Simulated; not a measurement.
# SiClO (quartet): the correlation ladder at a displaced geometry (v2), cc-pVDZ

Aim: climb from Hartree-Fock through coupled cluster for SiClO (quartet) at one geometry and basis, and see what each rung misses.

The runs use an electronic-structure code, Gaussian basis; cc-pVDZ, core rule «outside noble gas», up to 11 orbitals frozen.

To be run: UHF; CCSD(T) on ROHF; CCSD(T) on UHF; BCCD(T) on ROHF; CISD as a restricted active space (open shells left free, so some higher excitations enter); CCSDT(Q) on ROHF; CCSDT(Q) on UHF.

31 further runs of the same task are left out: 6 for a known fault of the program, 11 that didn't finish, 14 set aside as unsound or not needed. Runs told in other sessions of the task aren't counted.

## (1) The system

The geometry is a PBE0/def2-TZVP stationary point (not a proven minimum) with its atoms shifted at random (size 0.100 Å).

3 atoms, charge 0, spin multiplicity 4.

Atoms are counted from 1 here; the program's logs count them from 0.

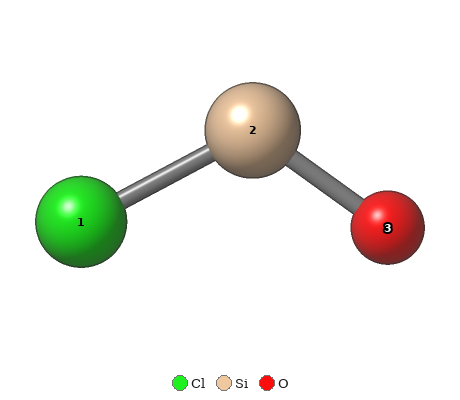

The geometry (chlorine green, silicon light orange, oxygen red); atoms are numbered from 1 in the order of the file.

In the tables R marks a restricted open-shell determinant and U an unrestricted one; energies count from the table's Hartree-Fock row.

## (2) UHF

Input file in.yaml:

```yaml
crystal:
  periodic: [false, false, false]
  atoms:
    - {symbol: Cl, position_ang: [0.075971, -0.180712, 1.313135]}
    - {symbol: Si, position_ang: [-0.088903, 0.569685, -0.582985]}
    - {symbol: O, position_ang: [-0.012283, -0.599590, -1.886392]}
basis:
  gaussian: {orbitals: cc-pVDZ}
magnetization: {spin_polarized: true, initial_magnetization: 3}
hamiltonian: {xc: hf}
output: {orbitals: {seedname: orbitals}}
```

The run is started by

```
> dft run in.yaml --threads 1 --pin off --events-out ev --progress --plain --max-ram 2393MiB
```

Output:

```text
Functional definition: HF
  name "HF"
  cite "Fock, Z. Phys. 61, 126 (1930) doi:10.1007/BF01340294"
  parent pbe
  exchange = exact_x
  correlation = 0
508 factors; integrals over basis functions are off by at most 6.9e-4 eV
mean field evaluation 1: about -22396.8540 eV, gradient 1.9e1 eV
mean field evaluation 2: about -22396.9020 eV, gradient 1.9e1 eV
mean field evaluation 4: about -22400.7738 eV, gradient 4.3e0 eV
mean field evaluation 8: about -22401.2437 eV, gradient 5.9e-1 eV
mean field evaluation 16: about -22401.2703 eV, gradient 7.6e-1 eV
mean field evaluation 32: about -22401.3491 eV, gradient 6.0e-3 eV
mean field evaluation 64: about -22397.4457 eV, gradient 1.8e1 eV
mean field evaluation 96: about -22401.2643 eV, gradient 2.2e-3 eV
mean field -22401.34905226 eV, -823.2343934907 hartree, gradient 3.1e-6 eV, S^2 3.764507; 2 other end points of the search recorded, 0 dependent functions left out
reference -22401.34905226 eV, -823.2343934907 hartree; 21, 18 occupied and 29, 32 virtual orbitals, 508 factors
Total energy: -22401.34905226 eV, -823.2343934907 hartree
```

Wall time 1.6 s (1 thread of Arm Neoverse V1, shared host).

From the report: ⟨S²⟩ of the determinant 3.765 (pure quartet: 3.75).

## (3) CCSD(T) on ROHF

Edit in.yaml of step 2 so:

```diff
@@ -8,4 +8,4 @@
   gaussian: {orbitals: cc-pVDZ}
-magnetization: {spin_polarized: true, initial_magnetization: 3}
-hamiltonian: {xc: hf}
-output: {orbitals: {seedname: orbitals}}
+magnetization: {spin_polarized: false, initial_magnetization: 3}
+correlation: {method: ccsd_t, electrons: outside_noble_gas}
+output: {forces: true}
```

Same command.

Output, cut to the lines that bear on the results:

```text
Functional definition: HF
  name "HF"
  cite "Fock, Z. Phys. 61, 126 (1930) doi:10.1007/BF01340294"
  parent pbe
[...]
508 factors; integrals over basis functions are off by at most 6.9e-4 eV
[...]
mean field -22401.17144726 eV, -823.2278666273 hartree, gradient 1.4e-6 eV, S^2 3.750000; 13 other end points of the search recorded, 0 dependent functions left out
[...]
determinant -22401.17144726 eV, -823.2278666273 hartree, with singles and doubles -22411.04292212 eV, -823.5906366373 hartree
determinant -22401.09033412 eV, -823.2248857745 hartree, with singles and doubles -22410.95071221 eV, -823.5872479856 hartree
determinant -22397.72606100 eV, -823.1012510179 hartree, with singles and doubles -22407.47289358 eV, -823.4594405085 hartree
determinant -22396.86432989 eV, -823.0695829835 hartree, with singles and doubles -22407.22081807 eV, -823.4501769044 hartree
[...]
11 core orbitals not correlated: weight in the atoms' cores, before any rotation towards them, 1.000 or more for the frozen orbitals, at most 0.000 for the correlated occupied ones
reference -22401.17144726 eV, -823.2278666273 hartree; 10, 7 occupied and 29, 32 virtual orbitals, 508 factors
second order -8.91540542 eV of doubles, -0.11120239 eV of singles
cycle   1  -9.87549938 eV  change   -1.7e-6 eV  update   2.2e-6
[...]
cycle   7  -9.87549840 eV  change   -5.4e-8 eV  update   3.6e-8
perturbative correction -0.23730970 eV, -0.0087209707 hartree
[...]
Total energy: -22411.28425536 eV, -823.5995054704 hartree
Atom 0 at     0.075971    -0.180712     1.313135 Å, force     0.066397    -0.263362     0.866985 eV/Å
Atom 1 at    -0.088903     0.569685    -0.582985 Å, force    -0.085732     0.641983    -0.315606 eV/Å
Atom 2 at    -0.012283    -0.599590    -1.886392 Å, force     0.019334    -0.378621    -0.551379 eV/Å
Dipole moment:    -0.024749     0.220321     0.002060 e Å
```

It took 27 s on 1 thread of Arm Neoverse V1, shared host.

From the report: correlation -10.1128 eV; T1 0.025; largest double amplitude 0.03.

## (4) CCSD(T) on UHF

Edit in.yaml of step 3 so:

```diff
@@ -8,3 +8,3 @@
   gaussian: {orbitals: cc-pVDZ}
-magnetization: {spin_polarized: false, initial_magnetization: 3}
+magnetization: {spin_polarized: true, initial_magnetization: 3}
 correlation: {method: ccsd_t, electrons: outside_noble_gas}
```

The command is unchanged.

Output, cut to the lines that bear on the results:

```text
Functional definition: HF
  name "HF"
  cite "Fock, Z. Phys. 61, 126 (1930) doi:10.1007/BF01340294"
  parent pbe
[...]
508 factors; integrals over basis functions are off by at most 6.9e-4 eV
[...]
mean field -22401.34905226 eV, -823.2343934907 hartree, gradient 2.3e-6 eV, S^2 3.764507; 7 other end points of the search recorded, 0 dependent functions left out
determinant -22401.34905226 eV, -823.2343934907 hartree, with singles and doubles -22411.04855304 eV, -823.5908435698 hartree
determinant -22401.26434403 eV, -823.2312805209 hartree, with singles and doubles -22410.95597183 eV, -823.5874412733 hartree
determinant -22398.93412889 eV, -823.1456466940 hartree, with singles and doubles -22408.70800371 eV, -823.5048299686 hartree
determinant -22401.34905226 eV, -823.2343934907 hartree, with singles and doubles -22411.05183564 eV, -823.5909642034 hartree
determinant -22401.26434403 eV, -823.2312805209 hartree, with singles and doubles -22410.95925685 eV, -823.5875619956 hartree
11 core orbitals not correlated: weight in the atoms' cores, before any rotation towards them, 1.000 or more for the frozen orbitals, at most 0.000 for the correlated occupied ones
reference -22401.34905226 eV, -823.2343934907 hartree; 10, 7 occupied and 29, 32 virtual orbitals, 508 factors
second order -8.85287545 eV of doubles, -0.00000000 eV of singles
cycle   1  -9.70278529 eV  change   -1.9e-6 eV  update   2.0e-6
[...]
cycle   7  -9.70278584 eV  change   -3.6e-8 eV  update   3.7e-8
perturbative correction -0.23310553 eV, -0.0085664702 hartree
[...]
Total energy: -22411.28494363 eV, -823.5995307637 hartree
Atom 0 at     0.075971    -0.180712     1.313135 Å, force     0.066352    -0.263342     0.865981 eV/Å
Atom 1 at    -0.088903     0.569685    -0.582985 Å, force    -0.085664     0.641212    -0.316050 eV/Å
Atom 2 at    -0.012283    -0.599590    -1.886392 Å, force     0.019311    -0.377871    -0.549932 eV/Å
Dipole moment:    -0.024760     0.220462     0.002166 e Å
```

It took 19 s on 1 thread of Arm Neoverse V1, shared host.

From the report: ⟨S²⟩ of the determinant 3.765 (pure quartet: 3.75); correlation -9.9359 eV; T1 0.020; largest double amplitude 0.03.

## (5) BCCD(T) on ROHF

Edit in.yaml of step 4 so:

```diff
@@ -8,4 +8,3 @@
   gaussian: {orbitals: cc-pVDZ}
-magnetization: {spin_polarized: true, initial_magnetization: 3}
-correlation: {method: ccsd_t, electrons: outside_noble_gas}
-output: {forces: true}
+magnetization: {spin_polarized: false, initial_magnetization: 3}
+correlation: {method: bccd_t, electrons: outside_noble_gas}
```

Launched as before.

Output, cut to the lines that bear on the results:

```text
Functional definition: HF
  name "HF"
  cite "Fock, Z. Phys. 61, 126 (1930) doi:10.1007/BF01340294"
  parent pbe
[...]
508 factors; integrals over basis functions are off by at most 6.9e-4 eV
[...]
mean field -22401.17144726 eV, -823.2278666273 hartree, gradient 1.4e-6 eV, S^2 3.750000; 13 other end points of the search recorded, 0 dependent functions left out
[...]
determinant -22401.17144726 eV, -823.2278666273 hartree, with singles and doubles -22411.04292212 eV, -823.5906366373 hartree
determinant -22401.09033412 eV, -823.2248857745 hartree, with singles and doubles -22410.95071221 eV, -823.5872479856 hartree
determinant -22397.72606100 eV, -823.1012510179 hartree, with singles and doubles -22407.47289358 eV, -823.4594405085 hartree
determinant -22396.86432989 eV, -823.0695829835 hartree, with singles and doubles -22407.22081807 eV, -823.4501769044 hartree
determinant -22401.17144726 eV, -823.2278666273 hartree, with singles and doubles -22411.04694497 eV, -823.5907844745 hartree
determinant -22401.09033412 eV, -823.2248857745 hartree, with singles and doubles -22410.95464230 eV, -823.5873924139 hartree
11 core orbitals not correlated: weight in the atoms' cores, before any rotation towards them, 1.000 or more for the frozen orbitals, at most 0.000 for the correlated occupied ones
reference -22401.17144726 eV, -823.2278666273 hartree; 10, 7 occupied and 29, 32 virtual orbitals, 508 factors
second order -8.91540542 eV of doubles, -0.11120239 eV of singles
cycle   1  -9.85711343 eV  change    1.8e-2 eV  update   1.4e-2
[...]
cycle  10  -9.85604554 eV  change    1.2e-6 eV  update   1.2e-5
perturbative correction -0.25774617 eV, -0.0094719971 hartree
Total energy: -22411.28523897 eV, -823.5995416173 hartree
```

Run time: 13 s. Hardware: 1 thread of Arm Neoverse V1, shared host.

From the report: correlation -10.1138 eV; largest double amplitude 0.03.

## (6) CISD as a restricted active space (open shells left free, so some higher excitations enter)

Edit in.yaml of step 5 so:

```diff
@@ -9,2 +9,2 @@
 magnetization: {spin_polarized: false, initial_magnetization: 3}
-correlation: {method: bccd_t, electrons: outside_noble_gas}
+correlation: {active_space: {ras: {orbitals: [7, 3, 29], electrons: 17, max_holes: 2, max_particles: 2}, fixed_orbitals: true}}
```

Same command.

Output, cut to the lines that bear on the results:

```text
Functional definition: HF
  name "HF"
  cite "Fock, Z. Phys. 61, 126 (1930) doi:10.1007/BF01340294"
  parent pbe
[...]
508 factors; integrals over basis functions are off by at most 6.9e-4 eV
[...]
mean field -22401.17144726 eV, -823.2278666273 hartree, gradient 1.4e-6 eV, S^2 3.750000; 12 other end points of the search recorded, 0 dependent functions left out
reference -22401.17144726 eV, -823.2278666273 hartree; 21, 18 occupied and 29, 32 virtual orbitals, 508 factors
state -22410.11858077 eV, -823.5566677193 hartree
Total energy: -22410.11858077 eV, -823.5566677193 hartree
```

Run time: 24 s. Hardware: 1 thread of Arm Neoverse V1, shared host.

From the report: 272,835 determinants.

## (7) CCSDT(Q) on ROHF

Edit in.yaml of step 6 so:

```diff
@@ -9,2 +9,2 @@
 magnetization: {spin_polarized: false, initial_magnetization: 3}
-correlation: {active_space: {ras: {orbitals: [7, 3, 29], electrons: 17, max_holes: 2, max_particles: 2}, fixed_orbitals: true}}
+correlation: {method: ccsdt_q, electrons: outside_noble_gas}
```

The command is unchanged.

Output, cut to the lines that bear on the results:

```text
Functional definition: HF
  name "HF"
  cite "Fock, Z. Phys. 61, 126 (1930) doi:10.1007/BF01340294"
  parent pbe
[...]
919 factors; integrals over basis functions are off by at most 1.2e-7 eV
[...]
mean field -22401.17161163 eV, -823.2278726679 hartree, gradient 1.3e-6 eV, S^2 3.750000; 13 other end points of the search recorded, 0 dependent functions left out
[...]
determinant -22401.17161163 eV, -823.2278726679 hartree, with singles and doubles -22411.04309731 eV, -823.5906430756 hartree
determinant -22401.09050106 eV, -823.2248919095 hartree, with singles and doubles -22410.95088791 eV, -823.5872544425 hartree
determinant -22397.72620566 eV, -823.1012563337 hartree, with singles and doubles -22407.47307021 eV, -823.4594469996 hartree
determinant -22396.86449561 eV, -823.0695890737 hartree, with singles and doubles -22407.22102494 eV, -823.4501845067 hartree
determinant -22401.17161163 eV, -823.2278726679 hartree, with singles and doubles -22411.04712001 eV, -823.5907909069 hartree
determinant -22401.09050106 eV, -823.2248919095 hartree, with singles and doubles -22410.95481818 eV, -823.5873988772 hartree
11 core orbitals not correlated: weight in the atoms' cores, before any rotation towards them, 1.000 or more for the frozen orbitals, at most 0.000 for the correlated occupied ones
reference -22401.17161163 eV, -823.2278726679 hartree; 10, 7 occupied and 29, 32 virtual orbitals, 919 factors
second order -8.91542526 eV of doubles, -0.11120174 eV of singles
cycle   1  -9.54523093 eV  change   -5.2e-1 eV  update   9.0e-2
[...]
cycle  25  -10.14750697 eV  change   -7.3e-8 eV  update   1.4e-6
perturbative correction -0.02205195 eV, -0.0008103942 hartree
Total energy: -22411.34117055 eV, -823.6015970649 hartree
```

Wall time 1.7 min (1 thread of Arm Neoverse V1, shared host); peak memory 1.1 GiB.

From the report: correlation -10.1696 eV; T1 0.027; largest double amplitude 0.04.

## (8) CCSDT(Q) on UHF

Edit in.yaml of step 7 so:

```diff
@@ -8,3 +8,3 @@
   gaussian: {orbitals: cc-pVDZ}
-magnetization: {spin_polarized: false, initial_magnetization: 3}
+magnetization: {spin_polarized: true, initial_magnetization: 3}
 correlation: {method: ccsdt_q, electrons: outside_noble_gas}
```

The command is unchanged.

Output, cut to the lines that bear on the results:

```text
Functional definition: HF
  name "HF"
  cite "Fock, Z. Phys. 61, 126 (1930) doi:10.1007/BF01340294"
  parent pbe
[...]
919 factors; integrals over basis functions are off by at most 1.2e-7 eV
[...]
mean field -22401.34921520 eV, -823.2343994788 hartree, gradient 2.2e-6 eV, S^2 3.764507; 7 other end points of the search recorded, 0 dependent functions left out
determinant -22401.34921520 eV, -823.2343994788 hartree, with singles and doubles -22411.04872805 eV, -823.5908500013 hartree
determinant -22401.26450933 eV, -823.2312865953 hartree, with singles and doubles -22410.95614744 eV, -823.5874477269 hartree
determinant -22398.93430795 eV, -823.1456532742 hartree, with singles and doubles -22408.70819361 eV, -823.5048369472 hartree
determinant -22401.34921520 eV, -823.2343994788 hartree, with singles and doubles -22411.05201072 eV, -823.5909706373 hartree
determinant -22401.26450933 eV, -823.2312865953 hartree, with singles and doubles -22410.95943250 eV, -823.5875684505 hartree
11 core orbitals not correlated: weight in the atoms' cores, before any rotation towards them, 1.000 or more for the frozen orbitals, at most 0.000 for the correlated occupied ones
reference -22401.34921520 eV, -823.2343994788 hartree; 10, 7 occupied and 29, 32 virtual orbitals, 919 factors
second order -8.85289580 eV of doubles, -0.00000000 eV of singles
cycle   1  -9.38340030 eV  change   -5.3e-1 eV  update   8.8e-2
[...]
cycle  25  -9.97105704 eV  change   -1.6e-8 eV  update   1.4e-6
perturbative correction -0.02494049 eV, -0.0009165460 hartree
Total energy: -22411.34521273 eV, -823.6017456125 hartree
```

Run time: 85 s. Hardware: 1 thread of Arm Neoverse V1, shared host; peak memory 0.81 GiB.

From the report: ⟨S²⟩ of the determinant 3.765 (pure quartet: 3.75); correlation -9.9960 eV; T1 0.021; largest double amplitude 0.04.

## (9) The ladder

The yardstick is UCCSDT(Q), where the cluster series has nearly closed. Rows without a time are mean-field rows or come out of runs for another level: lower rungs of the coupled-cluster runs, or the Hartree-Fock search. The times of RCCSD(T), UCCSD(T) include forces.

Differences are taken before rounding.

| method | energy from the lowest ROHF (kcal/mol) | from UCCSDT(Q) (kcal/mol) | time |
| --- | --- | --- | --- |
| ROHF | 0.00 | +234.61 |  |
| UHF | -4.10 | +230.52 |  |
| RMP2 | -208.16 | +26.45 |  |
| UMP2 | -208.25 | +26.36 |  |
| CISD | -206.33 | +28.29 | 24 s |
| RCCSD | -227.73 | +6.88 |  |
| UCCSD | -227.85 | +6.77 |  |
| RCCSD(T) | -233.21 | +1.41 | 27 s |
| UCCSD(T) | -233.22 | +1.39 | 19 s |
| BCCD(T) | -233.23 | +1.38 | 13 s |
| RCCSDT | -234.01 | +0.60 |  |
| UCCSDT | -234.04 | +0.58 |  |
| RCCSDT(Q) | -234.52 | +0.09 | 1.7 min |
| UCCSDT(Q) | -234.61 | 0 | 85 s |

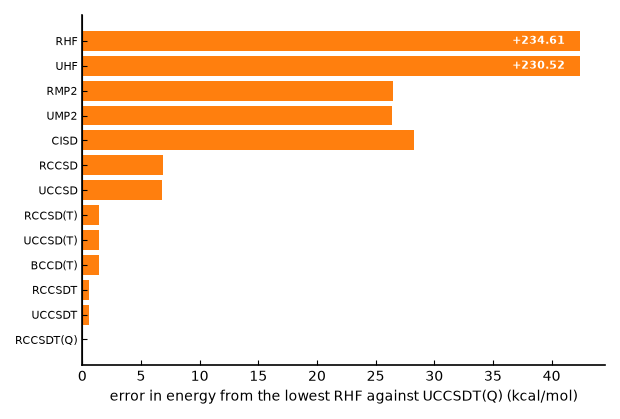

Deviations from UCCSDT(Q), method by method. Bars with a number in them are cut short.

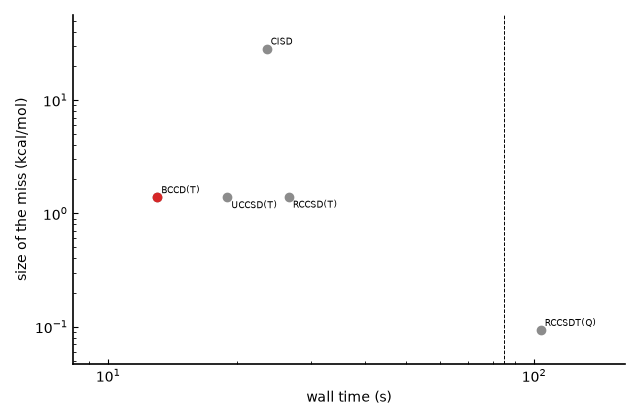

Accuracy for the time spent; red marks the levels that beat every quicker one drawn (of those quicker than the yardstick), and the dashed line is the time of UCCSDT(Q). Times are from a shared host.

## (10) Summary of results

```
                         quantity                      value
    UCCSDT(Q) from the ROHF energy                -10.1738 eV
              RMP2 from UCCSDT(Q)            +26.45 kcal/mol
              UMP2 from UCCSDT(Q)            +26.36 kcal/mol
             RCCSD from UCCSDT(Q)             +6.88 kcal/mol
          RCCSD(T) from UCCSDT(Q)             +1.41 kcal/mol
          UCCSD(T) from UCCSDT(Q)             +1.39 kcal/mol
         RCCSDT(Q) from UCCSDT(Q)             +0.09 kcal/mol
levels within 1 kcal/mol (43 meV)  RCCSDT, UCCSDT, RCCSDT(Q)
                    T1 diagnostic                      0.025
```

What this shows: RCCSD(T) misses by +1.41 kcal/mol, 0.6 % of the correlation energy. These misses are within one basis, not against nature; the frozen cores of restricted and unrestricted runs differ, which can shift their rows.

With open shells the CI space here admits some higher excitations, so it is larger than plain CISD.

For cost: BCCD(T) gets within 1.38 kcal/mol in 13 s, where UCCSDT(Q) took 85 s.
